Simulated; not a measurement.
# WO2F2 (triplet): geometry optimisation

Aim: relax a generated start of WO2F2 (triplet) and see which bonds hold.

Method: UKS PBE0/def2-TZVP; program: unnamed code, Gaussian basis.

## 1. The system as given

5 atoms, charge 0, spin multiplicity 3.

Atoms are counted from 1 here; the program's logs count them from 0.

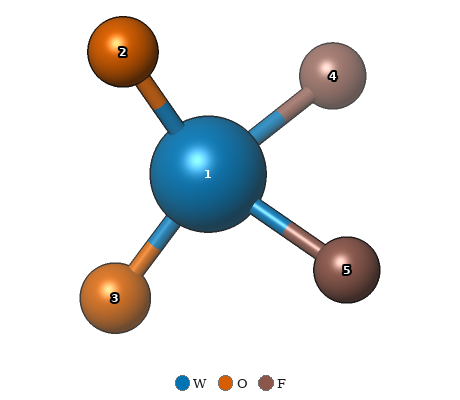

The starting geometry (tungsten blue, oxygen orange, fluorine brown); atoms are numbered from 1 in the order of the file.

Geometry (Å):

| atom | x (Å) | y (Å) | z (Å) |
| --- | --- | --- | --- |
| W1 | -0.0002 | 0.0006 | 0.0933 |
| O2 | 0.6228 | 1.2855 | 1.0650 |
| O3 | -0.6285 | -1.2711 | 1.0789 |
| F4 | -0.4409 | 1.1129 | -1.3628 |
| F5 | 0.4482 | -1.1311 | -1.3453 |

The start was built by rule and, where that kept it together, relaxed with GFN2-xTB. Sticks and bond lists go by distance. No spin-orbit coupling is included. Elements past krypton take def2 core potentials. 

## 2. Relaxation

Input file in.yaml:

```yaml
crystal:
  periodic: [false, false, false]
  atoms:
    - {symbol: W, position_ang: [-0.000249, 0.000628, 0.093274]}
    - {symbol: O, position_ang: [0.622772, 1.285496, 1.065003]}
    - {symbol: O, position_ang: [-0.628506, -1.271056, 1.078875]}
    - {symbol: F, position_ang: [-0.440925, 1.112884, -1.362761]}
    - {symbol: F, position_ang: [0.448169, -1.131123, -1.345269]}
basis:
  gaussian: {orbitals: def2-TZVP}
magnetization: {spin_polarized: true, initial_magnetization: 2}
hamiltonian: {xc: pbe0}
relax: {f_tol: 0.004, max_steps: 80}
```

On the command line:

```
> dft run in.yaml --threads 1 --pin off --events-out ev --progress --plain --max-ram 2176MiB
```

The program printed:

```text
Functional definition: PBE0
  name "PBE0"
  cite "Adamo & Barone, J. Chem. Phys. 110, 6158 (1999) doi:10.1063/1.478522"
  cite "Perdew, Burke & Ernzerhof, Phys. Rev. Lett. 77, 3865 (1996) doi:10.1103/PhysRevLett.77.3865"
  parent pbe
  parameter a = 0.25
  parameter kappa = 0.804
  parameter beta = 0.06672455060314922
  exchange = (1 - a)*pbe_x(kappa = kappa, mu = beta*pi^2/3) + a*exact_x
  correlation = pbe_c(beta = beta)
1014 factors; their error is unknown
mean field evaluation 1: about -11339.2365 eV, gradient 5.6e1 eV
mean field evaluation 2: about -11254.8929 eV, gradient 1.7e2 eV
mean field evaluation 4: about -11348.6963 eV, gradient 1.7e1 eV
mean field evaluation 8: about -11349.6015 eV, gradient 2.2e-1 eV
mean field evaluation 16: about -11349.6494 eV, gradient 8.9e-3 eV
mean field evaluation 32: about -11349.4803 eV, gradient 1.3e0 eV
mean field -11349.64941329 eV, -417.0919228698 hartree, gradient 5.8e-6 eV, S^2 2.037463; 4 other end points of the search recorded, 0 dependent functions left out
the calculation of the forces begins
reference -11349.64944476 eV, -417.0919240261 hartree; 25, 23 occupied and 139, 141 virtual orbitals, 1014 factors
relax step   1: F+E_penalty+E_count = -11349.64941329 eV  Δ(F+E_penalty+E_count) = +0.000e0 eV  max|allowed force component| = 4.349e0 eV/Å  Δτ_max = 0.0000 Å  (107 SCF iters, accepted)
these checks for a lower state are left out or cut short: starts, cluster_reference, orbital_swaps, neighbouring_geometries, increment
1014 factors; their error is unknown
mean field -11350.11219294 eV, -417.1089297083 hartree, gradient 1.5e-5 eV, S^2 2.047762; 0 other end points of the search recorded, 0 dependent functions left out
the calculation of the forces begins
reference -11350.11222581 eV, -417.1089309163 hartree; 25, 23 occupied and 139, 141 virtual orbitals, 1014 factors
relax step   2: F+E_penalty+E_count = -11350.11219294 eV  Δ(F+E_penalty+E_count) = -4.628e-1 eV  max|allowed force component| = 1.430e0 eV/Å  Δτ_max = 0.1904 Å  (66 SCF iters, accepted)
these checks for a lower state are left out or cut short: starts, cluster_reference, orbital_swaps, neighbouring_geometries, increment
1014 factors; their error is unknown
mean field evaluation 64: about -11350.2176 eV, gradient 2.7e-5 eV
mean field -11350.21757283 eV, -417.1128023478 hartree, gradient 2.4e-5 eV, S^2 2.051095; 0 other end points of the search recorded, 0 dependent functions left out
the calculation of the forces begins
reference -11350.21760684 eV, -417.1128035974 hartree; 25, 23 occupied and 139, 141 virtual orbitals, 1014 factors
relax step   3: F+E_penalty+E_count = -11350.21757283 eV  Δ(F+E_penalty+E_count) = -1.054e-1 eV  max|allowed force component| = 5.653e-1 eV/Å  Δτ_max = 0.1472 Å  (60 SCF iters, accepted)
these checks for a lower state are left out or cut short: starts, cluster_reference, orbital_swaps, neighbouring_geometries, increment
1014 factors; their error is unknown
mean field -11350.24734828 eV, -417.1138965754 hartree, gradient 1.6e-5 eV, S^2 2.048055; 0 other end points of the search recorded, 0 dependent functions left out
the calculation of the forces begins
reference -11350.24738283 eV, -417.1138978451 hartree; 25, 23 occupied and 139, 141 virtual orbitals, 1014 factors
relax step   4: F+E_penalty+E_count = -11350.24734828 eV  Δ(F+E_penalty+E_count) = -2.978e-2 eV  max|allowed force component| = 2.241e-1 eV/Å  Δτ_max = 0.0418 Å  (55 SCF iters, accepted)
these checks for a lower state are left out or cut short: starts, cluster_reference, orbital_swaps, neighbouring_geometries, increment
1014 factors; their error is unknown
mean field -11350.24899468 eV, -417.1139570794 hartree, gradient 2.2e-5 eV, S^2 2.047313; 0 other end points of the search recorded, 0 dependent functions left out
the calculation of the forces begins
reference -11350.24902920 eV, -417.1139583480 hartree; 25, 23 occupied and 139, 141 virtual orbitals, 1014 factors
relax step   5: F+E_penalty+E_count = -11350.24899468 eV  Δ(F+E_penalty+E_count) = -1.646e-3 eV  max|allowed force component| = 3.996e-2 eV/Å  Δτ_max = 0.0160 Å  (49 SCF iters, accepted)
these checks for a lower state are left out or cut short: starts, cluster_reference, orbital_swaps, neighbouring_geometries, increment
1014 factors; their error is unknown
mean field -11350.24901062 eV, -417.1139576652 hartree, gradient 1.7e-5 eV, S^2 2.047226; 0 other end points of the search recorded, 0 dependent functions left out
the calculation of the forces begins
reference -11350.24904514 eV, -417.1139589336 hartree; 25, 23 occupied and 139, 141 virtual orbitals, 1014 factors
relax step   6: F+E_penalty+E_count = -11350.24901062 eV  Δ(F+E_penalty+E_count) = -1.594e-5 eV  max|allowed force component| = 1.449e-3 eV/Å  Δτ_max = 0.0008 Å  (52 SCF iters, accepted)
1014 factors; their error is unknown
mean field evaluation 96: about -11349.3428 eV, gradient 1.6e1 eV
mean field -11350.24901062 eV, -417.1139576652 hartree, gradient 2.4e-5 eV, S^2 2.047226; 3 other end points of the search recorded, 0 dependent functions left out
the calculation of the forces begins
reference -11350.24904514 eV, -417.1139589336 hartree; 25, 23 occupied and 139, 141 virtual orbitals, 1014 factors
Total energy: -11350.24904514 eV, -417.1139589336 hartree
Atom 0 at     0.000305    -0.000769    -0.114151 Å, force     0.000003    -0.000007    -0.001050 eV/Å
Atom 1 at     0.669217     1.057082     1.142100 Å, force     0.000235     0.001047     0.001436 eV/Å
Atom 2 at    -0.675354    -1.041626     1.152638 Å, force    -0.000243    -0.001028     0.001449 eV/Å
Atom 3 at    -0.688909     1.226106    -1.335903 Å, force     0.000352     0.000018    -0.000917 eV/Å
Atom 4 at     0.696002    -1.243964    -1.315562 Å, force    -0.000347    -0.000031    -0.000918 eV/Å
Dipole moment:     0.000306    -0.000769    -0.114218 e Å
```

Wall time 59 s (1 thread of Intel Xeon 6975P-C, shared host); peak memory 0.41 GiB.

Relaxation path:

```csv
step,energy from step 1 (eV),largest force component (eV/Å)
1,0.0000,4.3494
2,-0.4628,1.4299
3,-0.5682,0.5653
4,-0.5979,0.2241
5,-0.5996,0.0400
6,-0.5996,0.0014
```

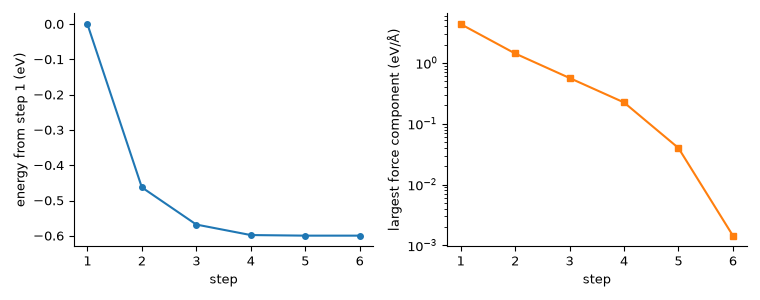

Energy and force, step by step.

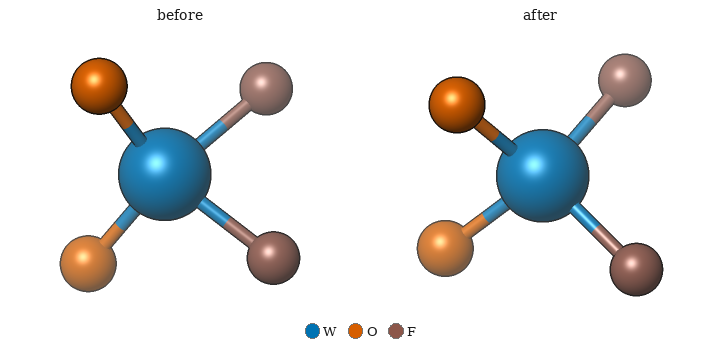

The geometry before (left) and after (right).

Bonds that changed most:

```csv
bond,before (Å),after (Å),change (Å)
W1–O2,1.727,1.773,+0.046
W1–O3,1.727,1.773,+0.046
W1–F4,1.885,1.864,-0.021
W1–F5,1.885,1.864,-0.021
```

Mulliken charges at the end point, from the report:

```csv
atom,value (e)
W1,1.41
O2,-0.33
O3,-0.33
F4,-0.37
F5,-0.37
```

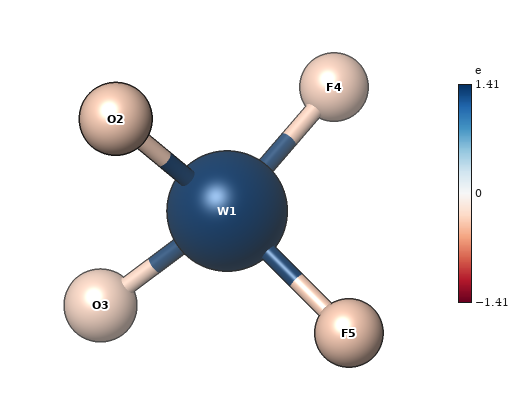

Mulliken charges at the end point, from the report, as colours on the atoms.

At the end: Bond lengths: W1–O2 1.773 Å, W1–O3 1.773 Å, W1–F4 1.864 Å, W1–F5 1.864 Å. Angles: O2–W1–O3 89.3°, O2–W1–F4 102.2°, O2–W1–F5 135.5°, O3–W1–F4 135.5°, O3–W1–F5 102.2°, F4–W1–F5 98.9°.

## 3. Results

```
                  quantity           value
                     steps               6
             energy gained        0.600 eV
shift from the start (rms)         0.250 Å
              total energy  -11350.2490 eV
             dipole moment          0.55 D
                      ⟨S²⟩           2.047
```

The bonds of the start are those of the end. W1–O2 went from 1.727 to 1.773 Å. No vibrations were run, so this is a stationary point, not a proven minimum, and this spin need not be the ground state's.
